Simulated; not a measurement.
# Band extrema and thermoelectric coefficients of MgO, part 2 of 3

Wanted: the gap, valleys, effective masses and constant-relaxation-time transport of MgO.

DFT PBEsol, scalar-relativistic, plane waves, norm-conserving pseudopotentials.

So far, gap on the ground-state mesh (eV): step 2 (a first look on a coarse mesh) 2.94; step 3 (relaxation) 3.16; step 4 (tight relaxation) 3.17. The relaxed cell has a = 2.909, c = 2.657 Å (conventional setting).

## (5) Band mesh and path

Transport needs the bands over the whole zone. They are solved at fixed density on 18×18×18 points, with empty bands.

Input file input.yaml:

```yaml
crystal:
  lattice:
    - [2.9085993938, -2.858e-07, 0.0]
    - [-1.4542994494, 2.5189211074, 0.0]
    - [0.0, 0.0, 2.6567696513]
  atoms:
    - { symbol: Mg, position: [0.0, 0.0, 0.0] }
    - { symbol: O, position: [0.3333333333, 0.6666666667, 0.5] }
kpoints:
  mp_grid: { grid: [9, 9, 8] }
  band_path:
    path:
      - [[0.0, 0.0, 0.0], [0.5, 0.0, 0.0], [0.33333333, 0.33333333, 0.0], [0.0, 0.0, 0.0], [0.0, 0.0, 0.5], [0.5, 0.0, 0.5], [0.33333333, 0.33333333, 0.5], [0.0, 0.0, 0.5]]
      - [[0.5, 0.0, 0.5], [0.5, 0.0, 0.0]]
      - [[0.33333333, 0.33333333, 0.5], [0.33333333, 0.33333333, 0.0]]
    npoints: 8
hamiltonian:
  xc: pbesol
  pseudopotentials: { kind: nc }
scf:
  occupations: { method: gaussian, width: 0.01 }
  n_extra_bands: 8
output:
  eigenvalues: true
  boltztrap: { nscf_kmesh: [18, 18, 18] }
checkpoint:
  read: start.run
  write: ck
  compress: false
  write_wavefunctions: false
  write_every: 100000
```

Started as:

```sh
> dft run input.yaml --threads 4 --pin off --max-ram 9216MiB --backend cpu --events-out ev --progress --plain --runs-dir out
```

Numbers of over 12 decimals in the logs are rounded to 6 here.

Log:

```text
Warning: checkpoint.read: basis.xc_grid differs: saved 2, current 1 (points along each axis for each point of the dense box; where the key is left out runs that use forces, runs that use the stress, dielectric runs by a finite field, finite-displacement phonons, runs of phonons.displacement_patterns under a GGA or a meta-GGA, phonons by method: dfpt, dielectric runs by the response, runs on support functions, runs on [...]
[...]
Crystal: 2 atoms, lattice volume = 19.465 Å³
Basis set: ecut = 1142.878222 eV, 1695 PW (Γ)
Bands: 16, of which v1, the nominal top of the filled ones, is band 8 counted from 1 (7 counted from 0)
Symmetry: 12 space group operations
[...]
k-points: 60 of 648 (time reversal used)
[...]
SCF iter   2: F=-2064.993279 eV  HF=-2064.993279 eV  |F-HF|=3.40e-10  |Δ(HF+E_count)|=   1.79e-8  Δρ=2.71e-6  dr2=4.52e-10  ethr=3.94e-12  ⟨swp⟩=5.3  Hψ=3215  notcnv=0
SCF 1 converged in 2 iterations: F = -2064.993279 eV  dr2 = 4.52e-10
NSCF: frozen V_eff on 75 k-points
[...]
SCF converged after 2 iterations
Free energy (F): -2064.993279 eV
[...]
Internal energy: -2064.993279 eV  (E = F + TS)
E sigma→0 (E₀):  -2064.993279 eV
Fermi energy:    9.656740 eV
[...]
--- Band table (eV; the first three rows and the last of 60) ---
  k-point 0: bands = [... 4 lower, -9.3809, 7.4669, 7.4669, 7.6560, 11.2402, 19.9965, 23.8497, 23.8497, ... 4 higher]
  k-point 1: bands = [... 4 lower, -9.2313, 6.5397, 7.5388, 7.5388, 12.0884, 20.1379, 24.0557, 24.0557, ... 4 higher]
  k-point 2: bands = [... 4 lower, -8.8414, 4.6489, 7.7180, 7.7180, 13.5316, 19.8516, 24.6493, 24.6493, ... 4 higher]
  k-point 59: bands = [... 4 lower, -7.3480, 4.4574, 5.5039, 5.5062, 14.3807, 18.8238, 21.7233, 22.9250, ... 4 higher]
```

Run time: 8.9 s. Hardware: 4 threads of Arm Neoverse V1, shared host; peak memory 0.46 GiB.

This step gave:

| Item | Value |
| --- | --- |
| free energy | -2064.9933 eV |

The electronic bands at the labelled points (eV, zero at the Fermi level of the run; v1 is the highest filled band, c1 the lowest empty one):

```
    point     v3     v2     v1    c1
        Γ  -2.19  -2.19  -2.00  1.58
        M  -6.62  -2.93  -1.63  5.07
        K  -5.39  -5.38  -1.58  6.93
        Γ  -2.19  -2.19  -2.00  1.58
        A  -7.11  -1.67  -1.67  6.86
        L  -5.41  -5.05  -2.43  4.23
        H  -5.20  -4.15  -4.15  4.72
        A  -7.11  -1.67  -1.67  6.86
jump to L  -5.41  -5.05  -2.43  4.23
        M  -6.62  -2.93  -1.63  5.07
jump to H  -5.20  -4.15  -4.15  4.72
        K  -5.39  -5.38  -1.58  6.93
```

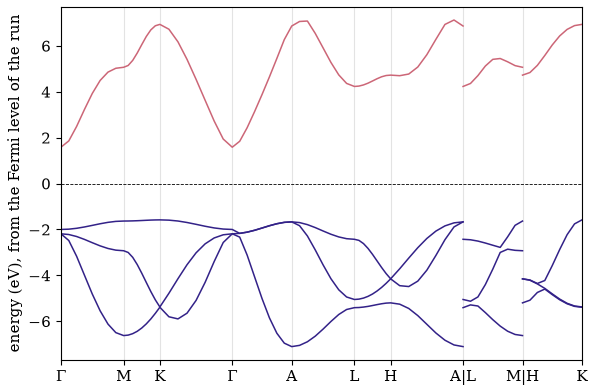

Electronic bands along the path; lines of filled and empty bands in two colours.

The path shows an indirect gap of 3.17 eV (valence top at K, conduction bottom at Γ). The least direct gap is 3.58 eV.

## (6) Effective masses

Central differences along 13 directions give the curvature at each extremum. Two step lengths are used, which the caption names.

input.yaml, the sections that differ from step 5:

```yaml
kpoints:
  mp_grid: { grid: [9, 9, 8] }
output:
  eigenvalues: true
  eigenstates:
    kpoints:
      - [0.0, 0.0, 0.0]
      - [0.003703344, -0.001851672, 0.0]
      - [0.0, 0.00320719, 0.0]
      - [0.0, 0.0, 0.003382704]
      - [0.002618659, 0.000958496, 0.0]
      - [0.00261866, -0.003577155, 0.0]
      - [0.002618659, -0.00130933, 0.002391933]
      - [0.002618659, -0.00130933, -0.002391933]
      [... 151 more points cut here ...]
# crystal, hamiltonian, scf, checkpoint: as in step 5
```

Log:

```text
[...]
Crystal: 2 atoms, lattice volume = 19.465 Å³
Basis set: ecut = 1142.878222 eV, 1695 PW (Γ)
Bands: 16, of which v1, the nominal top of the filled ones, is band 8 counted from 1 (7 counted from 0)
Symmetry: 12 space group operations
[...]
k-points: 60 of 648 (time reversal used)
[...]
SCF iter   2: F=-2064.993279 eV  HF=-2064.993279 eV  |F-HF|=3.40e-10  |Δ(HF+E_count)|=   1.79e-8  Δρ=2.71e-6  dr2=4.52e-10  ethr=3.94e-12  ⟨swp⟩=5.3  Hψ=3215  notcnv=0
SCF 1 converged in 2 iterations: F = -2064.993279 eV  dr2 = 4.52e-10
[...]
SCF converged after 2 iterations
Free energy (F): -2064.993279 eV
[...]
Internal energy: -2064.993279 eV  (E = F + TS)
E sigma→0 (E₀):  -2064.993279 eV
Fermi energy:    9.656740 eV
[...]
--- Band table (eV; the first three rows and the last of 60) ---
  k-point 0: bands = [... 4 lower, -9.3809, 7.4669, 7.4669, 7.6560, 11.2402, 19.9965, 23.8497, 23.8497, ... 4 higher]
  k-point 1: bands = [... 4 lower, -9.2313, 6.5397, 7.5388, 7.5388, 12.0884, 20.1379, 24.0557, 24.0557, ... 4 higher]
  k-point 2: bands = [... 4 lower, -8.8414, 4.6489, 7.7180, 7.7180, 13.5316, 19.8516, 24.6493, 24.6493, ... 4 higher]
  k-point 59: bands = [... 4 lower, -7.3480, 4.4574, 5.5039, 5.5062, 14.3807, 18.8238, 21.7233, 22.9250, ... 4 higher]
```

Wall time 4.4 s (4 threads); peak memory 0.34 GiB; 17 s of CPU time.

Numbers from this step:

- gap: 3.167 eV
- least direct gap at the extrema: 3.584 eV

Principal masses from central differences at 0.008 and 0.03 1/Å; none where several bands meet, where no mass tensor could be fitted or where the gap at the point is too small for a parabola. Band extrema:

```
      band  point      k1      k2    k3  valleys in the zone  degeneracy  E - E_VBM (eV)  direct gap there (eV)  m1 (m_e)  m2 (m_e)  m3 (m_e)  DOS mass of one valley (m_e)  conductivity mass (m_e)  non-parabolicity (1/eV)
conduction      Γ       0       0     0                    1           1           3.167                  3.584     0.292     0.311     0.311                         0.305                    0.305                        -
   valence      K  0.3333  0.3333     0                    2           1               0                  8.518     0.463      11.9      11.9                          4.03                     1.29                        -
   valence      A       0       0  -0.5                    1           2         -0.0864                  8.534         -         -         -                             -                        -                        -
```

Cartesian directions of the cell. Directional masses, by row:

```
      band  point  branch from the edge  offset from the edge (eV)  m along 100 (m_e)  m along 010 (m_e)  m along 001 (m_e)  m along 110 (m_e)  m along 101 (m_e)  m along 011 (m_e)  m along 111 (m_e)
conduction      Γ                     1                          0              0.311              0.311              0.292              0.311              0.301              0.301              0.305
   valence      K                     1                          0               11.9               11.9              0.463               11.9              0.892              0.892               1.29
   valence      A                     1                          0               2.88               2.89                3.9               2.88                3.3               3.32               3.15
   valence      A                     2                          0              0.537              0.537                3.9              0.536              0.942              0.941              0.752
```

Band alignment, in eV, zero at the valence-band maximum:

```
              energy (eV)
conduction Γ         3.17
   valence K         0.00
   valence A        -0.09
   valence A        -0.09
```

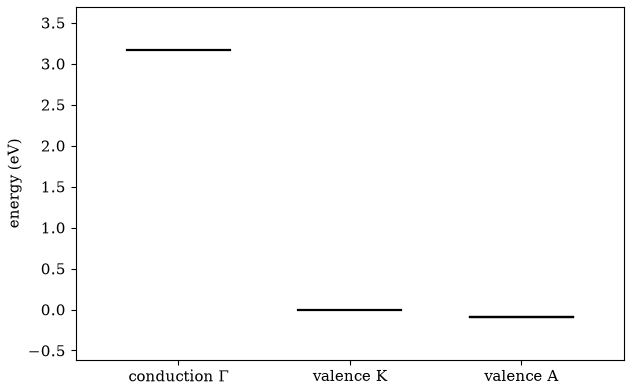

Band alignment.

The refined gap is 3.167 eV, within a few meV of the value on the ground-state mesh.

[end of part 2 of 3]

[Launcher and loader lines and one remark on files are left out of these logs.]

[Logs are printed without paths, hosts, clocks, repeated set-up lines and the standing remarks that a program may print on its own settings, such as how far it seeks lower states.]

[Hosts, paths, dates, database ids (printed as entryN), source tags and the programs' standing remarks are cut or masked in the printed files.]
